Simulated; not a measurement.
# MgO (Periclase, Fm-3m): from the cell to its phonons

The cell of MgO (Periclase, Fm-3m) is at rest. What are its phonons? After the zone centre comes a 4×4×4 q mesh on a 12×12×12 k mesh.

Calculated with an electronic-structure code; DFT PBEsol, scalar-relativistic, plane waves, PAW.

**What experiment says.**

“Infrared Optical Properties of Ferropericlase (Mg1-xFexO): Experiment and Theory” (2007, arxiv:0704.2267) reports for MgO, rocksalt, by infrared reflectance, oscillator fit (wedged single crystal slab, 295 K): ε∞ (high-frequency dielectric constant) 2.95 ± 0.1; infrared mode (TO phonon at Gamma (T1u)) 396.5 cm⁻¹.

Report form: the programs' logs are mostly left out.

The database entry behind the starting cell differs from later determinations by our own check (about 0.1 % long), so it need not match the best structure at ambient conditions.

## Step 1: Starting point

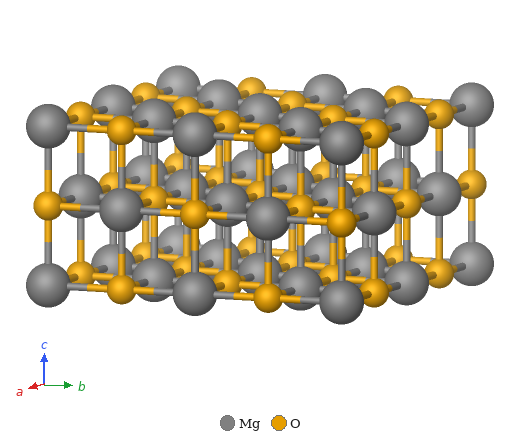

The starting structure, seen slightly off an axis (magnesium grey, oxygen orange). 2×2×1 cells are drawn. This picture shows the conventional cell, with its axes. Some periodic images of atoms are drawn too.

## Step 2: Modes at Γ

The cell comes from relaxations at this level that are not shown. The zone centre comes first: it holds the modes that light can see, as far as symmetry allows. The response to a homogeneous field gives the Born charges and the dielectric tensor.

input.yaml

```yaml
crystal:
  lattice:
    - [0.0, 2.1071057379, 2.1071057379]
    - [2.1071057379, 0.0, 2.1071057379]
    - [2.1071057379, 2.1071057379, 0.0]
  atoms:
    - { symbol: Mg, position: [0.0, 0.0, 0.0] }
    - { symbol: O, position: [0.5, 0.5, 0.5] }
kpoints:
  mp_grid: { grid: [12, 12, 12] }
hamiltonian:
  xc: pbesol
scf:
  occupations: { method: fixed }
output:
  eigenvalues: true
phonons:
  method: dfpt
  dielectric: true
  rigid_motions: translations
```

Started as:

```
$ dft run input.yaml --threads 4 --pin off --max-ram 7168MiB --backend cpu --events-out ev --progress --plain --runs-dir out
```

Elapsed: 4.7 s, on 4 threads of Arm Neoverse V1, shared host; peak memory 0.39 GiB.

This step gave:

```
gap on the k-mesh                                       : 4.619 eV
volume per atom                                         : 9.355 Å³
sum-rule residual before enforcement                    : 1.84e-4 eV/Å²
miss of the charge sum rule                             : 2.41e-6 e
point group                                             : m-3m
highest optical mode at the zone centre (no LO-TO term) : 387.5 cm⁻¹
lowest optical zone-centre mode                         : 387.5 cm⁻¹
mean high-frequency dielectric constant                 : 3.246
largest Born charge (third of the trace)                : 1.980 e
mean static dielectric constant                         : 10.36
top of the zone-centre spectrum with the field          : 692.5 cm⁻¹
```

Without the LO-TO term. Patterns of degenerate modes are one choice out of their space. The modes at Γ (shares of kinetic energy by element, %):

| mode | frequency (cm⁻¹) | symmetry | Mg % | O % |
| --- | --- | --- | --- | --- |
| 1 | 0.0 | acoustic | 60 | 40 |
| 2 | 0.0 | acoustic | 60 | 40 |
| 3 | 0.0 | acoustic | 60 | 40 |
| 4 | 387.5 | T1u | 40 | 60 |
| 5 | 387.5 | T1u | 40 | 60 |
| 6 | 387.5 | T1u | 40 | 60 |

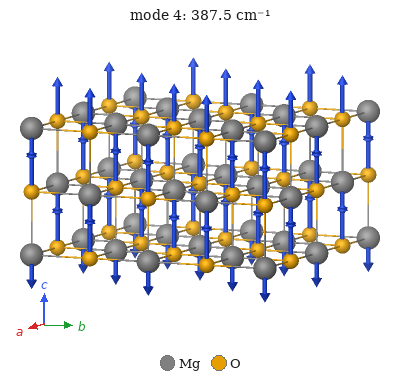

Displacement patterns of mode 4 at Γ; arrows are exaggerated. 2×2×1 conventional cells are drawn. Some periodic images of atoms are drawn too.

Optical modes at the zone centre, without and with the macroscopic field of the longitudinal modes; each column is sorted by frequency, so a row need not hold one and the same mode. Modes with and without the field, by row:

| rank among optical modes | no field (cm⁻¹) | q along (1, 0, 0) (cm⁻¹) |
| --- | --- | --- |
| 1 | 387.5 | 387.5 |
| 2 | 387.5 | 387.5 |
| 3 | 387.5 | 692.5 |

Born charge (rows field, columns displacement) (e), principal values of the symmetric part by kind of site:

| atom | atoms with these values | low | middle | high | mean |
| --- | --- | --- | --- | --- | --- |
| Mg1 | 1 | 1.98 | 1.98 | 1.98 | 1.98 |
| O2 | 1 | -1.98 | -1.98 | -1.98 | -1.98 |

In full for Mg1:

```
1.98 0.00 0.00
0.00 1.98 0.00
0.00 0.00 1.98
```

High-frequency dielectric tensor:

```
3.25 0.00 0.00
0.00 3.25 0.00
0.00 0.00 3.25
```

Static dielectric tensor (ions relaxed, fixed cell):

```
10.36  0.00  0.00
 0.00 10.36  0.00
 0.00  0.00 10.36
```

Transverse modes. Infrared lines, with heights relative to the strongest:

| position (cm⁻¹) | label | relative intensity |
| --- | --- | --- |
| 388 | T1u | 100 |

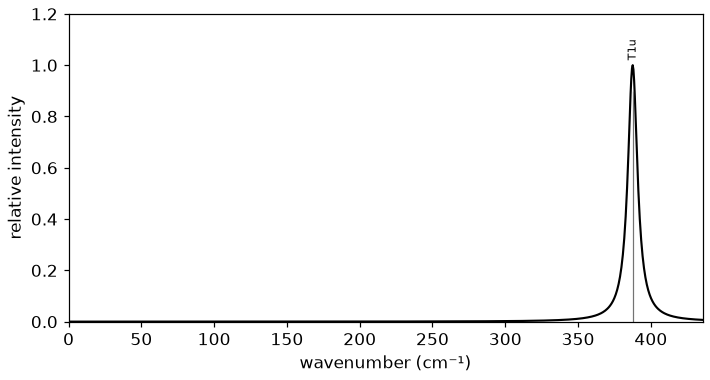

The infrared spectrum, broadened with Lorentzians of width 8 cm⁻¹; bars mark the lines.

Before it was imposed, the acoustic sum rule was missed by 1.8e-4 eV/Å² and the charge sum rule by 2.4e-6 e. Small misses are needed for a sound result but don't prove that mesh and cutoff are converged. The lowest optical mode is real, 388 cm⁻¹.

## Step 3: The dispersion

Stability and thermal properties need the whole zone. Linear response on a 4×4×4 q mesh gives force constants as far as a supercell of that size would, and the tensors from the zone-centre run are typed in so that the long-range dipole term is interpolated apart.

input.yaml, the sections that differ from step 2:

```yaml
phonons:
  method: dfpt
  qmesh: [4, 4, 4]
  temperatures: { t_max: 1000, t_step: 50 }
  qpath:
    path:
      - [[0.0, 0.0, 0.0], [0.5, 0.0, 0.5], [0.625, 0.25, 0.625]]
      - [[0.375, 0.375, 0.75], [0.0, 0.0, 0.0], [0.5, 0.5, 0.5], [0.5, 0.25, 0.75], [0.5, 0.0, 0.5]]
    npoints: 10
  non_analytic_term:
    high_frequency_dielectric_tensor: [[3.2457, 0.0, 0.0], [0.0, 3.2457, 0.0], [0.0, 0.0, 3.2457]]
    born_effective_charges:
      - { species: Mg, tensor: [[1.9803, 0.0, 0.0], [0.0, 1.9803, 0.0], [0.0, 0.0, 1.9803]] }
      - { species: O, tensor: [[-1.9803, 0.0, 0.0], [0.0, -1.9803, 0.0], [0.0, 0.0, -1.9803]] }
    source: "zone-centre run at this cell"
# crystal, kpoints, hamiltonian, scf, output: as in step 2
```

Wall time 74 s (4 threads); peak memory 1.1 GiB.

Numbers from this step:

```
sum-rule residual before enforcement                    : 7.59e-6 eV/Å²
lowest frequency on the path                            : 0 cm⁻¹
highest frequency on the path or at a solved wavevector : 692.5 cm⁻¹
mean frequency                                          : 388.4 cm⁻¹
Debye temperature (second moment)                       : 751 K
logarithmic mean frequency                              : 370.6 cm⁻¹
lowest mode on the q mesh (acoustic modes at Γ apart)   : 179.3 cm⁻¹
zero-point energy per atom                              : 72.22 meV
heat capacity at 300 K                                  : 18.68 J/(mol atoms K)
vibrational entropy at 300 K                            : 14.09 J/(mol atoms K)
```

Frequencies (cm⁻¹) solved at each irreducible wavevector; negative means imaginary. Frequencies by wavevector, by row:

| q in reciprocal lattice units | star | mode 1 | mode 2 | mode 3 | mode 4 | mode 5 | mode 6 |
| --- | --- | --- | --- | --- | --- | --- | --- |
| 0 0 0 | 1 | 0 | 0 | 0 | 387.5 | 387.5 | 387.5 |
| 0 0 0.25 | 8 | 179.3 | 179.3 | 320.1 | 378.4 | 378.4 | 660.1 |
| 0 0 -0.5 | 4 | 271.3 | 271.3 | 353.2 | 353.2 | 537.4 | 555.8 |
| 0 0.25 0.25 | 6 | 213.3 | 213.3 | 319.6 | 411.4 | 411.4 | 606 |
| 0 0.25 -0.5 | 24 | 275.1 | 322.5 | 400.9 | 429.3 | 438.1 | 542.5 |
| 0 0.25 -0.25 | 12 | 261.2 | 314.2 | 362.5 | 404.7 | 448.2 | 573.8 |
| 0 -0.5 -0.5 | 3 | 284.4 | 284.4 | 414.9 | 436.5 | 436.5 | 534.5 |
| 0.25 -0.5 -0.25 | 6 | 340.3 | 368.4 | 368.4 | 431.4 | 486.9 | 486.9 |

Interpolated from a 4×4×4 q mesh, with the LO-TO term (at Γ the limit along the path; where Γ stands inside the path, tables give the limit on arrival). The phonon branches at the labelled points (cm⁻¹):

| point | branch 1 | branch 2 | branch 3 | branch 4 | branch 5 | branch 6 |
| --- | --- | --- | --- | --- | --- | --- |
| Γ | 0 | 0 | 0 | 388 | 388 | 692 |
| X | 284 | 284 | 415 | 436 | 436 | 534 |
| U | 290 | 379 | 391 | 406 | 479 | 510 |
| jump to K | 290 | 379 | 391 | 406 | 479 | 510 |
| Γ | 0 | 0 | 0 | 388 | 388 | 692 |
| L | 271 | 271 | 353 | 353 | 537 | 556 |
| W | 340 | 368 | 368 | 431 | 487 | 487 |
| X | 284 | 284 | 415 | 436 | 436 | 534 |

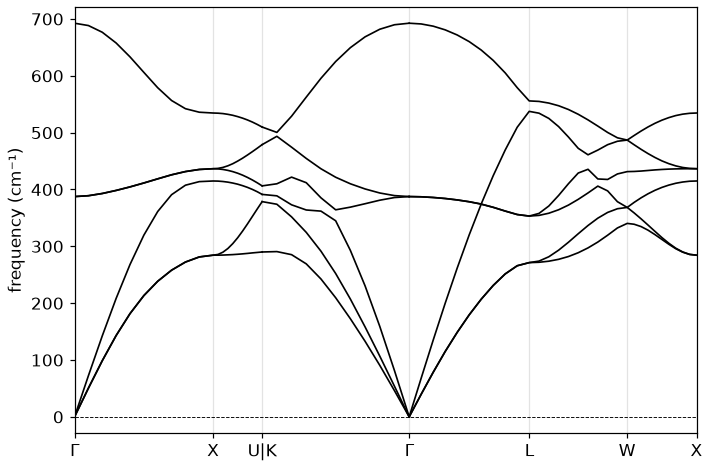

Phonon branches along the path.

The phonon density of states has structure finer than the step of the table below, so its rows give means over 50 cm⁻¹, whole bins alone (the curve runs from 5 to 695 cm⁻¹). Peaks (cm⁻¹: height): 285.0: 0.0255, 405.0: 0.0383, 535.0: 0.0112.

Tetrahedra on a 28×28×28 mesh, mean over bins of 10 cm-1. Interpolated from a 4×4×4 q mesh. Table of phonon density of states by wavenumber; means over each step:

| wavenumber (cm⁻¹) | phonon density of states (1/cm⁻¹/cell) |
| --- | --- |
| 50 | 1.8e-4 |
| 100 | 7.5e-4 |
| 150 | 0.00195 |
| 200 | 0.00441 |
| 250 | 0.0115 |
| 300 | 0.0176 |
| 350 | 0.0139 |
| 400 | 0.0315 |
| 450 | 0.0153 |
| 500 | 0.00687 |
| 550 | 0.00855 |
| 600 | 0.00447 |
| 650 | 0.00267 |

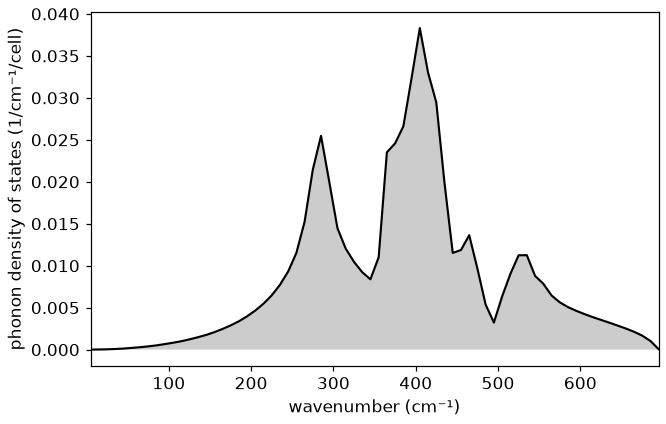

Phonon density of states, plotted against wavenumber.

The partial phonon density of states has structure finer than the step of the table below, so its rows give means over 50 cm⁻¹, whole bins alone (the curve runs from -10 to 722 cm⁻¹). Peaks (cm⁻¹: height): Mg 284.6: 0.0217, 404.3: 0.0176; O 399.7: 0.0198, 528.7: 0.0106.

Phonopy on the run's constants, 21x21x21 mesh, Gaussian sigma 5.2 cm-1. Interpolated from a 4×4×4 q mesh. The partial phonon density of states by wavenumber; means over each step; values in 1/cm⁻¹/cell:

| wavenumber (cm⁻¹) | Mg | O |
| --- | --- | --- |
| 50 | 1.2e-4 | 7.8e-5 |
| 100 | 4.7e-4 | 2.8e-4 |
| 150 | 0.00130 | 6.9e-4 |
| 200 | 0.00313 | 0.00125 |
| 250 | 0.00960 | 0.00193 |
| 300 | 0.0158 | 0.00170 |
| 350 | 0.00759 | 0.00642 |
| 400 | 0.0124 | 0.0188 |
| 450 | 0.00439 | 0.0110 |
| 500 | 0.00136 | 0.00563 |
| 550 | 0.00115 | 0.00735 |
| 600 | 0.00147 | 0.00301 |
| 650 | 0.00103 | 0.00164 |

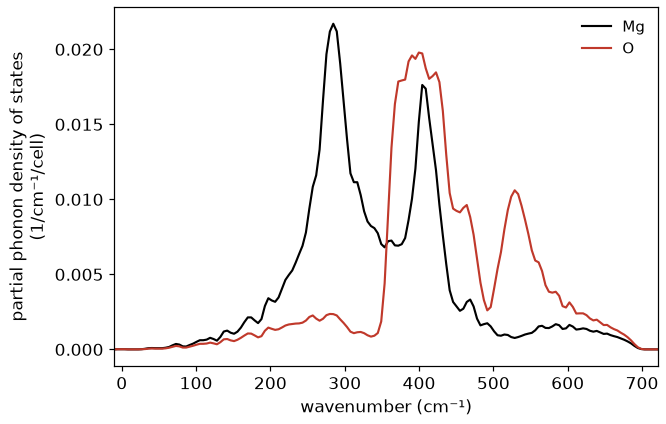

Partial phonon density of states against wavenumber.

Second derivatives of the energy by pair, one row for each kind of neighbour of each atom listed. Each entry sums the pair over the periodic images of the supercell that the q mesh stands for, and in a polar crystal it holds the long-range dipole part too. Force constants by pair, by row:

| atom | neighbour | distance (Å) | third of the trace (eV/Å²) | along the pair's line (eV/Å²) |
| --- | --- | --- | --- | --- |
| Mg1 | itself | 0 | 11.43 | – |
| Mg1 | O | 2.107 | -1.384 | -1.408 |
| Mg1 | Mg | 2.98 | -0.1717 | -2.145 |
| Mg1 | O | 3.65 | -0.0293 | 0.6002 |
| Mg1 | Mg | 4.214 | -0.2604 | -0.7896 |
| Mg1 | O | 4.712 | 0.0699 | 0.4162 |
| Mg1 | Mg | 5.161 | -0.0442 | -0.288 |
| Mg1 | Mg | 5.96 | -0.0027 | -0.2937 |
| Mg1 | O | 6.321 | 0.0737 | 0.1402 |
| O2 | itself | 0 | 11.59 | – |
| O2 | Mg | 2.107 | -1.384 | -1.408 |
| O2 | O | 2.98 | -0.2963 | -1.745 |
| O2 | Mg | 3.65 | -0.0293 | 0.6002 |
| O2 | O | 4.214 | -0.0131 | -0.3444 |
| O2 | Mg | 4.712 | 0.0699 | 0.4162 |
| O2 | O | 5.161 | -0.0484 | -0.2691 |
| O2 | O | 5.96 | -0.1305 | -0.4974 |
| O2 | Mg | 6.321 | 0.0483 | 0.1888 |

Harmonic thermodynamic functions per atom, from the density of states. Interpolated from a 4×4×4 q mesh. Thermodynamic functions, by row:

| T (K) | F_vib (meV/atom) | S (J/mol-atom/K) | C_V (J/mol-atom/K) |
| --- | --- | --- | --- |
| 0 | 72.22 | 0 | 0 |
| 50 | 72.21 | 0.13 | 0.467 |
| 100 | 71.89 | 1.401 | 4.229 |
| 200 | 67.51 | 7.463 | 13.71 |
| 300 | 56.28 | 14.09 | 18.68 |
| 400 | 38.62 | 19.83 | 21.09 |
| 500 | 15.48 | 24.69 | 22.36 |
| 600 | -12.31 | 28.84 | 23.1 |
| 700 | -44.1 | 32.44 | 23.57 |
| 800 | -79.39 | 35.6 | 23.88 |
| 900 | -117.8 | 38.43 | 24.1 |
| 1000 | -159 | 40.98 | 24.25 |

Harmonic mean-square displacement, third of the trace. Interpolated from a 4×4×4 q mesh. Mean square displacements, by row:

| T (K) | Mg1 U_eq (Å²) | O2 U_eq (Å²) |
| --- | --- | --- |
| 0 | 0.00224 | 0.00264 |
| 100 | 0.0024 | 0.00277 |
| 300 | 0.00402 | 0.00405 |
| 600 | 0.00726 | 0.00695 |

Symmetry leaves 8 wavevectors to solve. The lowest mode among them, the acoustic zeros apart, lies at q = (0, 0, 0.25) and is real, 179 cm⁻¹.

## Step 4: The same by displaced supercells

Finite displacements in a 2×2×2 supercell give force constants from forces alone. They are exact at the wavevectors that the supercell holds, where they check the linear-response result.

Edit input.yaml of step 3 so:

```diff
@@ -17,4 +17,4 @@
 phonons:
-  method: dfpt
-  qmesh: [4, 4, 4]
+  method: fd
+  supercell: [2, 2, 2]
   temperatures: { t_max: 1000, t_step: 50 }
```

It took 18 s on 4 threads; peak memory 0.7 GiB.

Numbers from this step:

```yaml
atoms_in_the_supercell: 16
sum_rule_residual_before_enforcement: 1.72e-4 eV/Å²
```

Interpolated from a 2×2×2 supercell, rough between the solved points, with the LO-TO term (at Γ the limit along the path; where Γ stands inside the path, tables give the limit on arrival). Phonon branches along the path, in cm⁻¹:

| point | branch 1 | branch 2 | branch 3 | branch 4 | branch 5 | branch 6 |
| --- | --- | --- | --- | --- | --- | --- |
| Γ | 0 | 0 | 0 | 388 | 388 | 692 |
| X | 284 | 284 | 415 | 436 | 436 | 534 |
| U | 274 | 386 | 396 | 412 | 464 | 496 |
| jump to K | 274 | 386 | 396 | 412 | 464 | 496 |
| Γ | 0 | 0 | 0 | 388 | 388 | 692 |
| L | 271 | 271 | 353 | 353 | 537 | 556 |
| W | 339 | 369 | 369 | 422 | 475 | 475 |
| X | 284 | 284 | 415 | 436 | 436 | 534 |

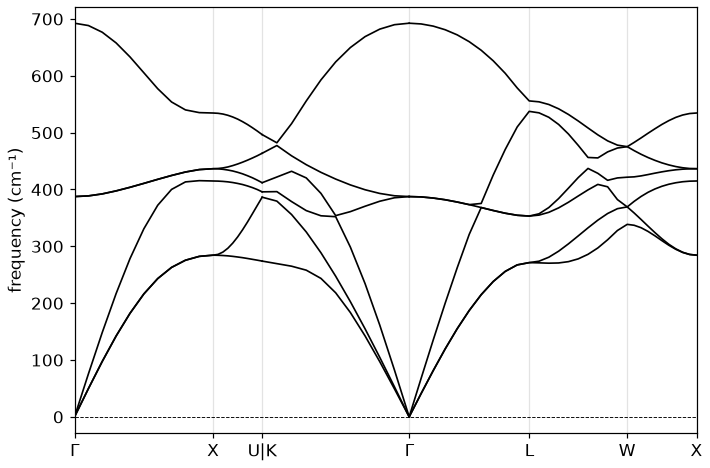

Phonon branches along the path.

The phonon density of states has structure finer than the step of the table below, so its rows give means over 50 cm⁻¹, whole bins alone (the curve runs from 5 to 695 cm⁻¹). Peaks (cm⁻¹: height): 275.0: 0.0263, 405.0: 0.0325, 425.0: 0.0315, 525.0: 0.0096.

Tetrahedra on a 26×26×26 mesh, mean over bins of 10 cm-1. Interpolated from a 2×2×2 supercell, rough between the solved points. Phonon density of states against wavenumber; means over each step:

| wavenumber (cm⁻¹) | phonon density of states (1/cm⁻¹/cell) |
| --- | --- |
| 50 | 1.7e-4 |
| 100 | 7.0e-4 |
| 150 | 0.00178 |
| 200 | 0.00410 |
| 250 | 0.0145 |
| 300 | 0.0151 |
| 350 | 0.0151 |
| 400 | 0.0288 |
| 450 | 0.0179 |
| 500 | 0.00770 |
| 550 | 0.00698 |
| 600 | 0.00420 |
| 650 | 0.00263 |

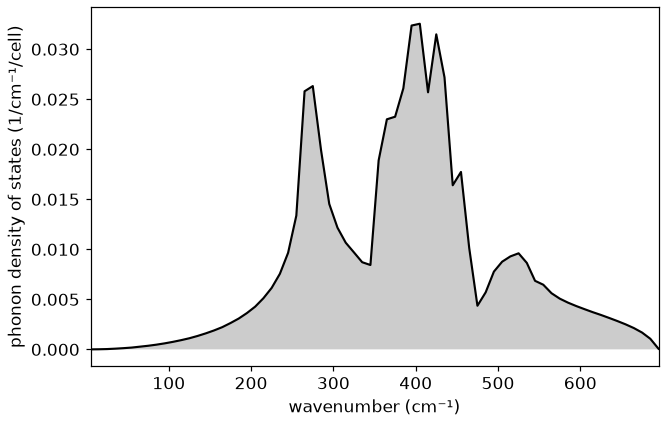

Phonon density of states, plotted against wavenumber.

At Γ the two methods differ by at most 0.0 cm⁻¹.

## Step 5: Summary of results

| Item | Value |
| --- | --- |
| space group (within 0.01 Å) | Fm-3m |
| volume per atom | 9.36 Å³ |
| gap on the k-mesh | 4.62 eV |
| highest optical mode at the zone centre (no LO-TO term) | 388 cm⁻¹ |
| top of the zone-centre spectrum with the field | 692 cm⁻¹ |
| lowest optical zone-centre mode | 388 cm⁻¹ |
| mean high-frequency dielectric constant | 3.25 |
| mean static dielectric constant | 10.4 |
| largest Born charge (third of the trace) | 1.98 e |
| lowest mode on the q mesh (acoustic modes at Γ apart) | 179 cm⁻¹ |
| highest frequency on the path or at a solved wavevector | 692 cm⁻¹ |
| zero-point energy per atom | 72.2 meV |
| heat capacity at 300 K | 18.7 J/(mol atoms K) |
| vibrational entropy at 300 K | 14.1 J/(mol atoms K) |
| Debye temperature (second moment) | 751 K |
| imaginary modes on the 4×4×4 q mesh | none |

In words: The structure is a minimum as far as tested: no mode is imaginary at the 8 irreducible wavevectors of the 4×4×4 mesh, and the softest away from the acoustic zeros lies at 179 cm⁻¹. Without the field, the optical modes at Γ form one degenerate level at 388 cm⁻¹. With the macroscopic field of the longitudinal modes the top of the zone-centre spectrum lies at 692 cm⁻¹, against 388 cm⁻¹ without it. Lattice motion raises the mean dielectric constant from 3.246 to 10.36. The strongest infrared line is at 388 cm⁻¹. Finite displacements and linear response differ by 0.0 cm⁻¹ in the highest zone-centre mode. These are harmonic frequencies at zero temperature: anharmonic shifts, linewidths and thermal expansion are left out.

Comparison with the measured values:

| quantity | measured | PBEsol, PAW |
| --- | --- | --- |
| ε∞ (mean of the tensor) | 2.95 | 3.25 (+10.0 %) |
| infrared mode, TO phonon at Gamma (T1u) (cm⁻¹) | 396.5 | 388 (-2.3 %) |

Measured values from arxiv:0704.2267 (2007).

How well it matches: The ε∞ is off by +10.0 %: fair agreement. The infrared mode is off by -2.3 %: good agreement. The grades are ours: good and fair within 7 and 18 % for the ε∞ and 3 and 7 % for the infrared mode. For infrared mode the calculation has a static lattice, without zero-point motion or thermal motion (measured at up to 295 K).

[Logs are printed without paths, hosts, clocks, repeated set-up lines and the standing remarks that a program may print on its own settings, such as how far it seeks lower states.]

[Hosts, paths, dates, database ids (printed as entryN), source tags and the programs' standing remarks are cut or masked in the printed files.]
